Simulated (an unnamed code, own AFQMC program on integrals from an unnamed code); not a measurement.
# SiHO (doublet): quantum Monte Carlo beside coupled cluster at distance Si1–H3 = 1.391 Å, cc-pVDZ, part 2 of 2

unnamed code, Gaussian basis, and an in-house AFQMC program on its integrals; all values are calculated; cc-pVDZ, frozen cores. Earlier steps stand in the parts before.

## Step 9: CCSDT(Q) on UHF

The input, in.yaml:

```yaml
crystal:
  periodic: [false, false, false]
  atoms:
    - {symbol: Si, position_ang: [0.000000, -0.099134, 0.516605]}
    - {symbol: O, position_ang: [0.000000, 0.110124, -0.991926]}
    - {symbol: H, position_ang: [0.000000, 1.014268, 1.350400]}
basis:
  gaussian: {orbitals: cc-pVDZ}
magnetization: {spin_polarized: true, initial_magnetization: 1}
correlation: {method: ccsdt_q, electrons: outside_noble_gas}
```

Launch:

```bash
> dft run in.yaml --threads 1 --pin off --events-out ev --progress --plain --max-ram 1382MiB
```

What it wrote (excerpt; [...] marks lines left out):

```text
Functional definition: HF
  name "HF"
  cite "Fock, Z. Phys. 61, 126 (1930) doi:10.1007/BF01340294"
  parent pbe
[...]
657 factors; integrals over basis functions are off by at most 1.7e-7 eV
[...]
mean field -9913.39271490 eV, -364.3104627336 hartree, gradient 7.6e-6 eV, S^2 0.769095; 13 other end points of the search recorded, 0 dependent functions left out
determinant -9913.39271490 eV, -364.3104627336 hartree, with singles and doubles -9921.07868440 eV, -364.5929169032 hartree
determinant -9911.56434365 eV, -364.2432713295 hartree, with singles and doubles -9918.30513914 eV, -364.4909909948 hartree
determinant -9911.09837428 eV, -364.2261472711 hartree, with singles and doubles -9917.80091624 eV, -364.4724611448 hartree
determinant -9910.79173108 eV, -364.2148783415 hartree, with singles and doubles -9918.14504689 eV, -364.4851077131 hartree
determinant -9910.52501985 eV, -364.2050768844 hartree, with singles and doubles -9917.63583067 eV, -364.4663943622 hartree
determinant -9910.29739094 eV, -364.1967116761 hartree, with singles and doubles -9918.38233356 eV, -364.4938278375 hartree
determinant -9910.05053738 eV, -364.1876399750 hartree, with singles and doubles -9916.40283922 eV, -364.4210827619 hartree
determinant -9910.01056261 eV, -364.1861709295 hartree, with singles and doubles -9916.55258510 eV, -364.4265858216 hartree
6 core orbitals not correlated: weight in the atoms' cores, before any rotation towards them, 1.000 or more for the frozen orbitals, at most 0.000 for the correlated occupied ones
reference -9913.39271490 eV, -364.3104627336 hartree; 6, 5 occupied and 25, 26 virtual orbitals, 657 factors
second order -7.40759922 eV of doubles, -0.00000000 eV of singles
cycle   1  -7.21884254 eV  change    1.9e-1 eV  update   1.4e-1
[...]
cycle  19  -8.01113298 eV  change    7.5e-7 eV  update   1.0e-6
perturbative correction -0.04397657 eV, -0.0016161093 hartree
Total energy: -9921.44782445 eV, -364.6064825498 hartree
```

It took 9 s on 1 thread of AMD EPYC 9R45 (Zen 5), shared host; peak memory 0.27 GiB.

From the report: ⟨S²⟩ of the determinant 0.769 (pure doublet: 0.75); correlation -8.0551 eV; T1 0.033; largest double amplitude 0.10.

## Step 10: Phaseless AFQMC, CISD trial on UHF

It reads the integrals that the CCSD(T) run on this determinant wrote.

Launch:

```bash
> afqmc ham --method phaseless --trial cisd --walkers 60 --populations 1 --least-time 40 --time-step 0.005 --steps-per-block 50 --equilibration-blocks 28 --max-blocks 300 --target-error 0.0004 --factor-cut 1e-05 --start spin_pure --seed 3974 --release-times 0.24,0.51,0.99,1.62,2.4 --release-step 0.03 --release-every 4 --taylor-order 6
```

What it wrote:

```text
orbitals 31  electrons 6 5  factors 227 of 356
reference energy -364.31045830 Eh
CCSD correlation -0.28249899 Eh in 14 cycles, weight of the determinant in the CISD state 0.8748
energy of the start -364.592128 Eh
 block  time / (1/Eh)  mean weight  energy / Eh
     1     0.250  1.0026  -364.588932
     2     0.500  0.9990  -364.591721
     3     0.750  1.0013  -364.591514
     4     1.000  0.9999  -364.594780
     5     1.250  1.0000  -364.597631
     6     1.500  0.9986  -364.601552
     7     1.750  1.0011  -364.595992
     8     2.000  0.9996  -364.594875
     9     2.250  1.0008  -364.607073
    10     2.500  0.9997  -364.603667
    17     4.250  0.9997  -364.595142
    25     6.250  1.0027  -364.614748
    33     8.250  1.0013  -364.597578
    41    10.250  0.9953  -364.601933
    49    12.250  1.0000  -364.601134
    57    14.250  1.0029  -364.605127
    65    16.250  1.0019  -364.594296
    73    18.250  0.9987  -364.592680
    81    20.250  1.0028  -364.624548
    89    22.250  0.9985  -364.596475
    97    24.250  0.9991  -364.592379
   105    26.250  0.9987  -364.602673
   113    28.250  1.0010  -364.603591
   121    30.250  1.0001  -364.602715
   129    32.250  0.9999  -364.601394
   137    34.250  1.0015  -364.594753
   145    36.250  0.9984  -364.601542
   153    38.250  1.0020  -364.596890
   161    40.250  1.0006  -364.614173
   169    42.250  0.9991  -364.632840
   177    44.250  1.0022  -364.610130
   185    46.250  1.0014  -364.598429
   193    48.250  0.9956  -364.599257
   201    50.250  1.0003  -364.599566
   209    52.250  0.9992  -364.596020
   217    54.250  0.9986  -364.610791
   225    56.250  0.9982  -364.593951
   233    58.250  0.9966  -364.609269
   241    60.250  0.9986  -364.604833
   249    62.250  0.9981  -364.598409
   257    64.250  0.9984  -364.607370
   265    66.250  0.9988  -364.611752
   273    68.250  1.0005  -364.597338
   281    70.250  1.0010  -364.613190
   289    72.250  1.0022  -364.602406
   297    74.250  0.9979  -364.607788
   305    76.250  1.0027  -364.623717
   313    78.250  1.0009  -364.603777
   321    80.250  0.9994  -364.597609
blocks merged  error / Eh  count
     1  0.000491  300
     2  0.000561  150
     4  0.000604  75
     8  0.000656  37
    16  0.000884  18
    32  0.001060  9
released: time / (1/Eh)  energy / Eh  error  mean overlap
  0.24  -364.604440  0.000896  1.0057
  0.51  -364.604289  0.000773  1.0039
  0.99  -364.605434  0.000936  0.9996
  1.62  -364.606428  0.001015  0.9876
  2.40  -364.605165  0.001177  0.9778
energy -364.604549 +/- 0.000884 Eh
```

Energy -9921.3952 ± 0.0240 eV. The run doesn't count as converged. Caveats: constraint bias not in the error; error not settled; error above the target.

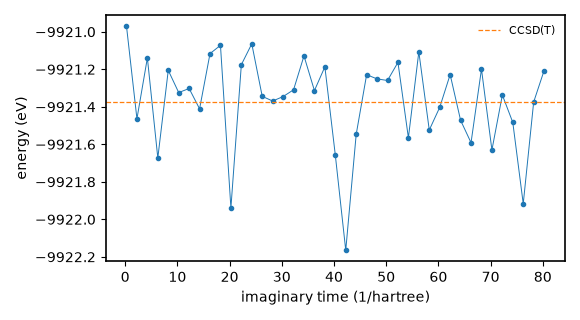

Block energies along the walk.

## Step 11: Phaseless AFQMC, single-determinant trial on UHF

It reads the integrals that the CCSD(T) run on this determinant wrote.

Launch:

```bash
> afqmc ham --method phaseless --trial hf --walkers 120 --populations 1 --least-time 40 --time-step 0.005 --steps-per-block 20 --equilibration-blocks 112 --max-blocks 600 --target-error 0.0012000000000000001 --factor-cut 1e-05 --start spin_pure --seed 4113 --taylor-order 6
```

What it wrote:

```text
orbitals 31  electrons 6 5  factors 227 of 356
reference energy -364.31045830 Eh
CCSD correlation -0.28249899 Eh in 14 cycles, weight of the determinant in the CISD state 0.8748
energy of the start -364.310908 Eh
 block  time / (1/Eh)  mean weight  energy / Eh
     1     0.100  1.0025  -364.392834
     2     0.200  1.0034  -364.438162
     3     0.300  1.0018  -364.486206
     4     0.400  1.0007  -364.508084
     5     0.500  1.0006  -364.514236
     6     0.600  1.0016  -364.510482
     7     0.700  1.0004  -364.527582
     8     0.800  1.0011  -364.533339
     9     0.900  1.0007  -364.547355
    10     1.000  1.0014  -364.559696
    18     1.800  0.9983  -364.551910
    35     3.500  0.9995  -364.608543
    52     5.200  0.9992  -364.611914
    69     6.900  0.9996  -364.588949
    86     8.600  1.0002  -364.590575
   103    10.300  1.0000  -364.601551
   120    12.000  0.9985  -364.603409
   137    13.700  0.9998  -364.611468
   154    15.400  1.0001  -364.598938
   171    17.100  0.9994  -364.602973
   188    18.800  1.0001  -364.671319
   205    20.500  1.0008  -364.620630
   222    22.200  1.0027  -364.667531
   239    23.900  1.0018  -364.570257
   256    25.600  0.9984  -364.576891
   273    27.300  0.9996  -364.590734
   290    29.000  0.9997  -364.624563
   307    30.700  1.0030  -364.625983
   324    32.400  0.9980  -364.596243
   341    34.100  1.0004  -364.609799
   358    35.800  1.0001  -364.654202
   375    37.500  1.0002  -364.620304
   392    39.200  0.9997  -364.570558
   409    40.900  0.9986  -364.601554
   426    42.600  1.0006  -364.613463
   443    44.300  1.0020  -364.658361
   460    46.000  0.9997  -364.675274
   477    47.700  1.0002  -364.584195
   494    49.400  0.9998  -364.575100
   511    51.100  1.0009  -364.579118
   528    52.800  1.0007  -364.573801
   545    54.500  0.9988  -364.621232
   562    56.200  0.9978  -364.607199
   579    57.900  0.9992  -364.581396
   596    59.600  1.0020  -364.594632
   613    61.300  1.0015  -364.709752
   630    63.000  0.9990  -364.585875
   647    64.700  1.0005  -364.621952
   664    66.400  0.9999  -364.587293
   681    68.100  1.0018  -364.590458
   698    69.800  1.0018  -364.594607
blocks merged  error / Eh  count
     1  0.001387  600
     2  0.001831  300
     4  0.002402  150
     8  0.003047  75
    16  0.003173  37
    32  0.003331  18
    64  0.004407  9
energy -364.607624 +/- 0.003331 Eh
```

Energy -9921.4789 ± 0.0906 eV. Caveats: constraint bias not in the error; error above the target. The error still grows with block length (0.0863 to 0.1199 eV), so the bar may be too small.

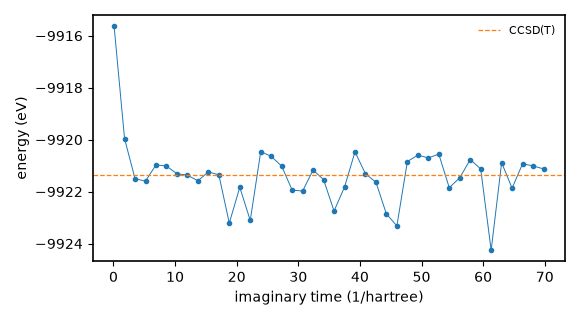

Block energies along the walk.

## Step 12: Free-projection AFQMC, CISD trial on UHF

It reads the integrals that the CCSD(T) run on this determinant wrote.

Launch:

```bash
> afqmc ham --method free --trial cisd --walkers 60 --time-step 0.03 --max-blocks 80 --target-error 0.0004 --factor-cut 1e-05 --seed 4584 --times 0,0.21,0.42,0.81,1.2,1.8,2.4,3 --taylor-order 8
```

What it wrote:

```text
orbitals 31  electrons 6 5  factors 227 of 356
reference energy -364.31045830 Eh
CCSD correlation -0.28249899 Eh in 14 cycles, weight of the determinant in the CISD state 0.8748
repeat  energy at the last time / Eh  error
    10  -364.603869  0.003006
    20  -364.603233  0.002050
    30  -364.603375  0.001405
    40  -364.604901  0.001326
    50  -364.604207  0.001128
    60  -364.604646  0.001057
    70  -364.604748  0.000966
    80  -364.604468  0.000900
time / (1/Eh)  energy / Eh  error  mean overlap
  0.00  -364.593524  0.000448  1.1445
  0.21  -364.599513  0.000398  1.1370
  0.42  -364.601411  0.000399  1.1377
  0.81  -364.603631  0.000542  1.1400
  1.20  -364.604229  0.000578  1.1414
  1.80  -364.606280  0.000659  1.1300
  2.40  -364.605586  0.000766  1.1480
  3.00  -364.604468  0.000900  1.1640
energy -364.604468 +/- 0.000900 Eh
```

Energy -9921.3930 ± 0.0245 eV. Caveats: remainder of the start not in the error; error above the target.

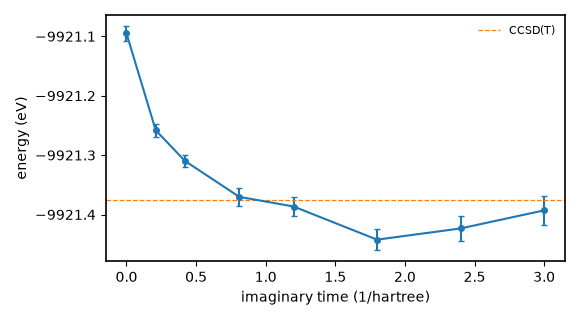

Energy against projection time, with error bars.

## Step 13: AFQMC on the ladder

On the UHF determinant, counted from CCSDT(Q) (a yardstick, not exact):

| level | energy (eV) | from CCSDT(Q) (kJ/mol) | statistical error (kJ/mol) |
| --- | --- | --- | --- |
| HF | -9913.3926 | +777.2 |  |
| MP2 | -9920.8002 | +62.5 |  |
| CCSD | -9921.0798 | +35.5 |  |
| CCSD(T) | -9921.3755 | +7.0 |  |
| CCSDT(Q) | -9921.4478 | 0.0 |  |
| Phaseless AFQMC, single-determinant trial, step 0.005, 120 walkers | -9921.4789 | -3.0 | 8.7 |
| Free-projection AFQMC, CISD trial, step 0.03, 60 walkers | -9921.3930 | +5.3 | 2.4 |

The functionals' totals stand on their own zeros and serve differences with other points: PBE -9932.835 eV; r2SCAN -9937.259 eV; PBE0 -9933.343 eV; B3LYP -9939.483 eV; wB97M-V -9937.766 eV; B2PLYP -9933.930 eV.

## Step 14: What came out

The summary covers parts 1 to 2.

| quantity | value |
| --- | --- |
| CCSD(T) on UHF from CCSDT(Q) | +7.0 kJ/mol |
| Phaseless AFQMC, single-determinant trial on UHF from CCSDT(Q) | -3.0 ± 8.7 kJ/mol |
| Free-projection AFQMC, CISD trial on UHF from CCSDT(Q) | +5.3 ± 2.4 kJ/mol |

What this shows: Free projection has no constraint; at the last time it gives +5.3 ± 2.4 kJ/mol, and from a start that isn't spin pure other spins can mix in. Error bars are statistical and leave out the constraint, the time step and what remains of the start.
